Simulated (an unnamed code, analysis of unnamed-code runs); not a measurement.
# Preparing MgO (Fm-3m) as a host crystal

Before any defect goes in: MgO (Fm-3m) at rest, and how it screens a charge.

Program: the unnamed code. Level of theory: plane-wave PAW DFT, PBEsol; relaxation of the host's cell and atoms, in the first sound run; inputs show where later runs differ. Results are calculated unless marked as measured.

**What experiment says.**

“Band gap bowing in NixMg1−xO” (2016, pmc:4977526) quotes from earlier work for MgO, rock-salt (unstrained reference value): lattice constant a (cubic lattice constant, quoted from earlier experiment) 4.212 Å [literature experimental value used as input for Vegard's law in the calculations; sample …].

For MgO, rocksalt (wedged single crystal slab, 295 K), “Infrared Optical Properties of Ferropericlase (Mg1-xFexO): Experiment and Theory” (2007, arxiv:0704.2267) gives, by infrared reflectance, oscillator fit: ε∞ (high-frequency dielectric constant) 2.95 ± 0.1.

## 1. Set-up

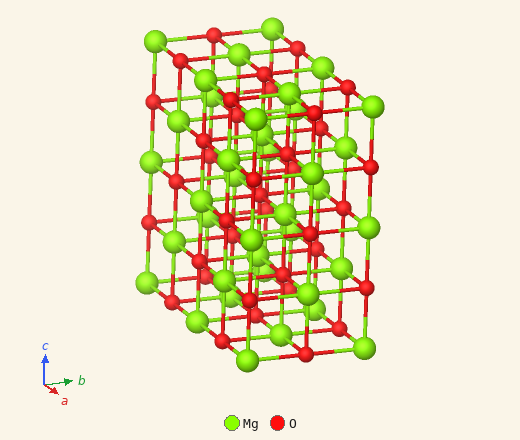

The starting structure, seen slightly off an axis (magnesium green, oxygen red). 2×1×2 cells are drawn. This picture shows the conventional cell, with its axes. Some periodic images of atoms are drawn too.

## 2. Host cell relaxation

Cell and atoms are relaxed together, until forces and stress fall under their thresholds.

Input file cell/input.yaml:

```yaml
crystal:
  lattice:
    - [0.0, 2.1072019, 2.1072019]
    - [2.1072019, 0.0, 2.1072019]
    - [2.1072019, 2.1072019, 0.0]
  atoms:
    - { symbol: Mg, position: [0.0, 0.0, 0.0] }
    - { symbol: O, position: [0.5, 0.5, 0.5] }
basis:
  ecutwfc: 420
  xc_grid: 2
hamiltonian:
  xc: pbesol
kpoints:
  mp_grid: { grid: [11, 11, 11] }
scf:
  occupations: { method: fixed }
  max_iter: 100
relax:
  f_tol: 0.005
  max_steps: 60
  cell: {}
output:
  forces: true
  stress: true
checkpoint:
  write: "../cell.run"
  compress: false
  write_wavefunctions: false
  write_every: 100000
```

The run is started by

```sh
$ dft run input.yaml --threads 12 --pin off --max-ram 56524MiB --backend cuda --events-out ev --progress --plain --runs-dir out
```

Numbers of over 12 decimals in the logs are rounded to 6 here.

What it wrote:

```text
Engine: dft, aarch64-unknown-linux-gnu
[...]
Pseudopotential: Mg, paw, valence charge 10, recommended cutoff 420 eV (normal), Mg.paw
Pseudopotential: O, paw, valence charge 6, recommended cutoff 420 eV (normal), O.paw
Functional definition: PBEsol
[...]
Crystal: 2 atoms, lattice volume = 18.713 Å³
Basis set: ecut = 420 eV, 339 PW (Γ), exchange–correlation on 40×40×40 points (8 copies of the dense FFT grid, shifted against one another)
Bands: 12, of which v1, the nominal top of the filled ones, is band 8 counted from 1 (7 counted from 0)
[...]
Space group: Fm-3m (ITA 225), of the structure as read, at distance tolerance 2.7e-5 Å
k-points: 56 of 1331
[...]
Functional: x = pbesol(κ = 0.804, μ = 0.123457), c = pbesol(β = 0.046)
SCF iter   1: F=—  HF=-2475.880888 eV  |F-HF|=—  |Δ(HF+E_count)|=         —  Δρ=1.46e-2  dr2=3.18e-2  ethr=1.77e-3  ⟨swp⟩=4.2  Hψ=3631  notcnv=0  defer=32
[...]
SCF 2 converged in 5 iterations: F = -2475.871349 eV  dr2 = 2.73e-12
relax step   2: F+E_penalty+E_count = -2475.87134928 eV  Δ(F+E_penalty+E_count) = -1.637e-10 eV  max|allowed force component| = 2.498e-30 eV/Å  Δτ_max = 0.0000 Å  P = -0.032 GPa  Ω = 18.713 Å³  stress [...]
basis re-selected at this cell: Δ(F+E_penalty+E_count) = -1.637e-10 eV, ΔP = +0.000 GPa vs the last step (what re-selecting the basis moved, of the pressure what is left beyond the Pulay correction th [...]
SCF converged after 5 iterations
Free energy (F): -2475.871349 eV
[...]
Fermi energy:    7.992896 eV
--- Per-component energies (eV) ---
[...]
--- Forces (eV/Å), atoms counted from 1 ---
[...]
--- Stress (GPa, compression-positive) ---
       -0.031529      -0.000000      -0.000000
       -0.000000      -0.031529       0.000000
        0.000000      -0.000000      -0.031529
  P = ⅓ Tr σ = -0.0315 GPa (-0.315 kbar)
--- Band table (eV; the first three rows and the last of 56) ---
[...]
--- Relaxed structure (1 steps of the walk, 1 accepted, 1 SCFs on fresh bases) ---
[...]
```

The job ended after 1.6 s (1 × NVIDIA GB200 with 12 threads of Arm Neoverse V2, shared host; peak memory 1 GiB; 2.3 s of CPU time).

Little changed from the start: no atom moved by 0.005 Å and no cell edge by 0.1 %.

Numbers from this step:

```
pressure : -0.03153 GPa
```

## 3. Dielectric tensors of the host

The response to a uniform electric field gives the electronic dielectric tensor.

This step: plane-wave PAW DFPT, PBEsol; dielectric tensors, Born charges and zone-centre modes of the host (unnamed code).

Input file eps/input.yaml:

```yaml
crystal:
  lattice:
    - [0.0, 2.1072019, 2.1072019]
    - [2.1072019, 0.0, 2.1072019]
    - [2.1072019, 2.1072019, 0.0]
  atoms:
    - { symbol: Mg, position: [0.0, 0.0, 0.0] }
    - { symbol: O, position: [0.5, 0.5, 0.5] }
basis:
  ecutwfc: 420
hamiltonian:
  xc: pbesol
kpoints:
  mp_grid: { grid: [10, 10, 10] }
scf:
  occupations: { method: fixed }
  max_iter: 100
phonons:
  method: dfpt
  dielectric: true
  rigid_motions: translations
```

What it wrote:

```text
[...]
Crystal: 2 atoms, lattice volume = 18.713 Å³
Basis set: ecut = 420 eV, 339 PW (Γ), exchange–correlation on 40×40×40 points (8 copies of the dense FFT grid, shifted against one another)
Bands: 12, of which v1, the nominal top of the filled ones, is band 8 counted from 1 (7 counted from 0)
[...]
k-points: 102 of 1000 (irreducible under 8 space group operations, time reversal used)
[...]
SCF iter   1: F=—  HF=-2475.880851 eV  |F-HF|=—  |Δ(HF+E_count)|=         —  Δρ=1.46e-2  dr2=3.17e-2  ethr=1.77e-3  ⟨swp⟩=4.2  Hψ=6573  notcnv=0  defer=87
[...]
SCF iter   2: F=—  HF=-2475.873262 eV  |F-HF|=—  |Δ(HF+E_count)|=   7.59e-3  Δρ=6.97e-3  dr2=5.95e-3  ethr=1.98e-4  ⟨swp⟩=2.1  Hψ=2490  notcnv=0  defer=202
[...]
SCF iter   6: F=—  HF=-2475.871391 eV  |F-HF|=—  |Δ(HF+E_count)|=   1.94e-8  Δρ=2.66e-6  dr2=3.96e-10  ethr=2.20e-10  ⟨swp⟩=2.2  Hψ=1825  notcnv=0
SCF iter   7: F=-2475.871391 eV  HF=-2475.871391 eV  |F-HF|=2.09e-11  |Δ(HF+E_count)|=  3.39e-10  Δρ=4.92e-7  dr2=2.37e-11  ethr=1.00e-12  ⟨swp⟩=8.8  Hψ=8404  notcnv=0
SCF 1 converged in 7 iterations: F = -2475.871391 eV  dr2 = 2.37e-11
[...]
SCF converged after 7 iterations
Free energy (F): -2475.871391 eV
[...]
Fermi energy:    7.992915 eV
[...]
--- Band table (eV; the first three rows and the last of 102) ---
[...]
--- Phonons (Γ-DFPT): 2 representative perturbations + reference, on 102 of 1000 k-points (Σ response iterations 10) ---
  k mesh reduced under 8 symmetry operations, with k and −k counted as one. Each operation leaves every solved perturbation unchanged. A smaller set is not considered because the run solves the response to a homogeneous field
  ASR residual: 3.607e-4 → 0.000e0 eV/Å²; symmetrization residual: 1.476e-6 eV/Å²
  ASR residual per site (eV/Å²): 1.12e-4 3.61e-4
  Γ frequencies (cm⁻¹): 0.00 0.00 0.00 387.38 387.38 387.38
  ε∞ (high-frequency dielectric tensor):
        3.245502    -0.000000     0.000000
        0.000000     3.245502    -0.000000
        0.000000     0.000000     3.245502
  ε⁰ (static dielectric tensor: ions relaxed, cell fixed):
       10.368467    -0.000000     0.000000
       -0.000000    10.368467     0.000000
        0.000000     0.000000    10.368467
  ε⁰ − ε∞ (ionic part):
        7.122965    -0.000000     0.000000
       -0.000000     7.122965     0.000000
        0.000000     0.000000     7.122965
  softest optical mode at Γ: 387.38 cm⁻¹; the repairs (sum rule, projections) moved no ω² at Γ by more than (2.51 cm⁻¹)²
  Born effective charges Z* (e; rows j = field, columns β = displacement):
    site 0:
         1.98038   -0.00000    0.00000
         0.00000    1.98038    0.00000
         0.00000   -0.00000    1.98038
    site 1:
        -1.98038    0.00000   -0.00000
         0.00000   -1.98038   -0.00000
         0.00000    0.00000   -1.98038
  Z* charge neutrality: 6.732e-6 e pre-enforcement
  k-mesh period / interband length: 29.8 Å / 1.44 Å = 20.64 at k = (0.0000, 0.0000, 0.0000), direct gap 4.618 eV — 14 or more, which is no proof of convergence
  optical modes at Γ without the LO–TO term, one row a degenerate level:
      ω (cm⁻¹)  modes    IR ((D/Å)²/amu)
        387.38      3            28.1345
  optical modes at Γ + LO–TO along q̂ = [1.0000, 0.0000, 0.0000]:
      ω (cm⁻¹)  modes    IR ((D/Å)²/amu)
        387.38      2            18.7563
        692.39      1             9.3782
  optical modes at Γ + LO–TO along q̂ = [0.0000, 1.0000, 0.0000]:
      ω (cm⁻¹)  modes    IR ((D/Å)²/amu)
        387.38      2            18.7563
        692.39      1             9.3782
  optical modes at Γ + LO–TO along q̂ = [0.0000, 0.0000, 1.0000]:
      ω (cm⁻¹)  modes    IR ((D/Å)²/amu)
        387.38      2            18.7563
        692.39      1             9.3782
[...]
```

The job ended after 3 s (1 × NVIDIA GB200 with 12 threads; peak memory 1.4 GiB; 9.8 s of CPU time).

The column dr2 measures how far the density is from self-consistency, as an energy; F and HF (Harris–Foulkes) agree once it is small.

Electronic dielectric tensor:

```
3.25 0.00 0.00
0.00 3.25 0.00
0.00 0.00 3.25
```

Static dielectric tensor:

```
10.37  0.00  0.00
 0.00 10.37  0.00
 0.00  0.00 10.37
```

The electronic dielectric tensor is isotropic, 3.25. The static dielectric tensor is isotropic, 10.37.

## 4. Primitive cell on a dense mesh

A dense mesh gives the host's converged energy, against which the supercell's sampling is tested.

This step: plane-wave PAW DFT, PBEsol; single point of the host's primitive cell on a dense mesh (unnamed code).

Input file dense/input.yaml:

```yaml
crystal:
  lattice:
    - [0.0, 2.1072019, 2.1072019]
    - [2.1072019, 0.0, 2.1072019]
    - [2.1072019, 2.1072019, 0.0]
  atoms:
    - { symbol: Mg, position: [0.0, 0.0, 0.0] }
    - { symbol: O, position: [0.5, 0.5, 0.5] }
basis:
  ecutwfc: 420
  xc_grid: 2
hamiltonian:
  xc: pbesol
kpoints:
  mp_grid: { grid: [11, 11, 11] }
scf:
  occupations: { method: fermi_dirac, width: 0.01 }
  max_iter: 80
```

What it wrote:

```text
[...]
Crystal: 2 atoms, lattice volume = 18.713 Å³
Basis set: ecut = 420 eV, 339 PW (Γ), exchange–correlation on 40×40×40 points (8 copies of the dense FFT grid, shifted against one another)
Bands: 12, of which v1, the nominal top of the filled ones, is band 8 counted from 1 (7 counted from 0)
[...]
k-points: 56 of 1331
[...]
SCF iter   1: F=—  HF=-2475.880128 eV  |F-HF|=—  |Δ(HF+E_count)|=         —  Δρ=1.45e-2  dr2=3.12e-2  ethr=1.77e-3  ⟨swp⟩=5.9  Hψ=3998  notcnv=0
[...]
SCF iter   2: F=—  HF=-2475.872093 eV  |F-HF|=—  |Δ(HF+E_count)|=   8.04e-3  Δρ=4.10e-3  dr2=3.07e-3  ethr=1.95e-4  ⟨swp⟩=2.1  Hψ=1334  notcnv=0
[...]
SCF iter   5: F=—  HF=-2475.871349 eV  |F-HF|=—  |Δ(HF+E_count)|=   1.06e-6  Δρ=4.02e-5  dr2=1.15e-7  ethr=6.46e-9  ⟨swp⟩=2.0  Hψ=903  notcnv=0
SCF iter   6: F=-2475.871349 eV  HF=-2475.871349 eV  |F-HF|=4.22e-10  |Δ(HF+E_count)|=   7.19e-8  Δρ=4.08e-6  dr2=1.61e-9  ethr=6.25e-10  ⟨swp⟩=2.1  Hψ=1348  notcnv=0
SCF 1 converged in 6 iterations: F = -2475.871349 eV  dr2 = 1.61e-9
[...]
SCF converged after 6 iterations
Free energy (F): -2475.871349 eV
[...]
Fermi energy:    10.307410 eV
[...]
```

Wall time 1.9 s (1 × NVIDIA GB200 with 12 threads); peak memory 1 GiB; 1.7 s of CPU time.

## 5. Self-consistent run

This step: plane-wave PAW DFT, PBEsol; single point of the defect-free supercell, a test of its k-points (unnamed code).

System of this step: MgO (Fm-3m). The cell holds 216 atoms: 108 Mg and 108 O. Cell: a = 12.643 Å, b = 12.643 Å, c = 12.643 Å, α = 90.0°, β = 90.0°, γ = 90.0°.

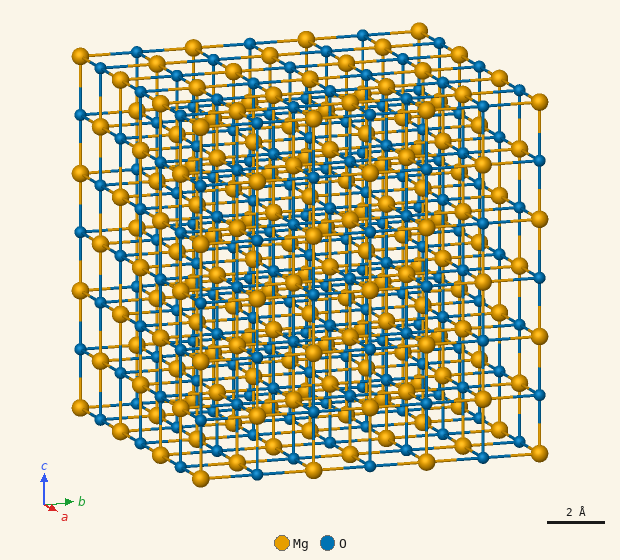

The cell of this step (magnesium orange, oxygen blue). Some periodic images of atoms are drawn too.

Input file pristine.sampling/input.yaml:

```yaml
crystal:
  lattice:
    - [12.6432114, 0.0, 0.0]
    - [0.0, 12.6432114, 0.0]
    - [0.0, 0.0, 12.6432114]
  atoms:
    - { symbol: Mg, position: [0.0, 0.0, 0.0] }
    - { symbol: Mg, position: [0.0, 0.1666666667, 0.1666666667] }
    - { symbol: Mg, position: [0.1666666667, 0.0, 0.1666666667] }
    - { symbol: Mg, position: [0.1666666667, 0.1666666667, 0.0] }
    - { symbol: O, position: [0.0, 0.0, 0.1666666667] }
    - { symbol: O, position: [0.0, 0.1666666667, 0.0] }
    - { symbol: O, position: [0.1666666667, 0.0, 0.0] }
    - { symbol: O, position: [0.1666666667, 0.1666666667, 0.1666666667] }
    - { symbol: Mg, position: [0.0, 0.0, 0.3333333333] }
    - { symbol: Mg, position: [0.0, 0.1666666667, 0.5] }
    - { symbol: Mg, position: [0.1666666667, 0.0, 0.5] }
    - { symbol: Mg, position: [0.1666666667, 0.1666666667, 0.3333333333] }
    - { symbol: O, position: [0.0, 0.0, 0.5] }
    - { symbol: O, position: [0.0, 0.1666666667, 0.3333333333] }
    - { symbol: O, position: [0.1666666667, 0.0, 0.3333333333] }
    - { symbol: O, position: [0.1666666667, 0.1666666667, 0.5] }
    - { symbol: Mg, position: [0.0, 0.0, 0.6666666667] }
    - { symbol: Mg, position: [0.0, 0.1666666667, 0.8333333333] }
    - { symbol: Mg, position: [0.1666666667, 0.0, 0.8333333333] }
    - { symbol: Mg, position: [0.1666666667, 0.1666666667, 0.6666666667] }
    - { symbol: O, position: [0.0, 0.0, 0.8333333333] }
    - { symbol: O, position: [0.0, 0.1666666667, 0.6666666667] }
    - { symbol: O, position: [0.1666666667, 0.0, 0.6666666667] }
    - { symbol: O, position: [0.1666666667, 0.1666666667, 0.8333333333] }
    - { symbol: Mg, position: [0.0, 0.3333333333, 0.0] }
    - { symbol: Mg, position: [0.0, 0.5, 0.1666666667] }
    - { symbol: Mg, position: [0.1666666667, 0.3333333333, 0.1666666667] }
    - { symbol: Mg, position: [0.1666666667, 0.5, 0.0] }
    - { symbol: O, position: [0.0, 0.3333333333, 0.1666666667] }
    - { symbol: O, position: [0.0, 0.5, 0.0] }
[... 180 atom lines left out ...]
    - { symbol: Mg, position: [0.8333333333, 0.6666666667, 0.8333333333] }
    - { symbol: Mg, position: [0.8333333333, 0.8333333333, 0.6666666667] }
    - { symbol: O, position: [0.6666666667, 0.6666666667, 0.8333333333] }
    - { symbol: O, position: [0.6666666667, 0.8333333333, 0.6666666667] }
    - { symbol: O, position: [0.8333333333, 0.6666666667, 0.6666666667] }
    - { symbol: O, position: [0.8333333333, 0.8333333333, 0.8333333333] }
basis:
  ecutwfc: 420
  xc_grid: 2
hamiltonian:
  xc: pbesol
kpoints:
  mp_grid: { grid: [1, 1, 1] }
scf:
  occupations: { method: fermi_dirac, width: 0.01 }
  max_iter: 80
```

What it wrote:

```text
[...]
Crystal: 216 atoms, lattice volume = 2021.027 Å³
Basis set: ecut = 420 eV, 39607 PW (Γ), exchange–correlation on 180×180×180 points (8 copies of the dense FFT grid, shifted against one another)
Bands: 1080, of which v1, the nominal top of the filled ones, is band 864 counted from 1 (863 counted from 0)
[...]
k-points: 1
[...]
SCF iter   2: F=—  HF=-267394.167112 eV  |F-HF|=—  |Δ(HF+E_count)|=   9.09e-1  Δρ=4.70e-3  dr2=4.37e-1  ethr=1.95e-4  ⟨swp⟩=2.0  Hψ=1412  notcnv=0  defer=201
[...]
automatic band count: iteration 3 solves 1001 bands in place of 1080: the levels show a gap, and the empty bands left out lie too high to hold charge; the band table lists the bands solved (type scf.n [...]
[...]
SCF iter   6: F=—  HF=-267394.030680 eV  |F-HF|=—  |Δ(HF+E_count)|=   9.74e-6  Δρ=1.87e-5  dr2=4.91e-6  ethr=2.81e-9  ⟨swp⟩=2.0  Hψ=1303  notcnv=0  defer=130
SCF iter   7: F=-267394.030679 eV  HF=-267394.030679 eV  |F-HF|=1.09e-7  |Δ(HF+E_count)|=   1.05e-6  Δρ=3.35e-6  dr2=1.56e-7  ethr=5.79e-11  ⟨swp⟩=3.0  Hψ=2119  notcnv=0
SCF 1 converged in 7 iterations: F = -267394.030679 eV  dr2 = 1.56e-7
[...]
SCF converged after 7 iterations
Free energy (F): -267394.030679 eV
[...]
Fermi energy:    10.308339 eV
[...]
```

It took 2 s on 1 × NVIDIA GB200 with 12 threads; peak memory 1.4 GiB.

Numbers from this step:

```
energy over dense mesh : 3.47e-4 eV/atom
```

## 6. Outcome

| Quantity | Value |
| --- | --- |
| primitive cell vectors, lengths | 2.980, 2.980, 2.980 Å |
| electronic dielectric constant | 3.25 |
| static dielectric constant | 10.37 |
| gap on the k-mesh of the response run (PBEsol) | 4.62 eV |
| energy an atom at the zone centre alone less that on the dense mesh | 0.000 eV |

The k-mesh can miss the band edges, so this gap is an upper bound at this level. All at zero temperature.

Calculation against experiment:

| quantity | measured | PBEsol |
| --- | --- | --- |
| lattice constant a (Å) | 4.212 | 4.214 (+0.1 %) |
| ε∞ (mean of the tensor) | 2.95 | 3.25 (+10.0 %) |

Measured values from pmc:4977526 (2016) and arxiv:0704.2267 (2007).

**Verdict.** The lattice constant a is off by +0.1 %: good agreement. The ε∞ is off by +10.0 %: fair agreement. The grades are ours: good and fair within 0.7 and 1.5 % for the lattice constant a and 7 and 18 % for the ε∞. For lattice constants the calculation has a static lattice, without zero-point motion or thermal expansion.

[Logs are printed without paths, hosts, clocks, repeated set-up lines and the standing remarks that a program may print on its own settings, such as how far it seeks lower states.]

[Hosts, paths, dates, database ids (printed as entryN), source tags and the programs' standing remarks are cut or masked in the printed files.]

[Runs of the host that timed out are not shown.]

[For some hosts the program warned that the k-mesh of the response run may be too coarse for force constants and the static dielectric constant; such warnings are not always shown.]
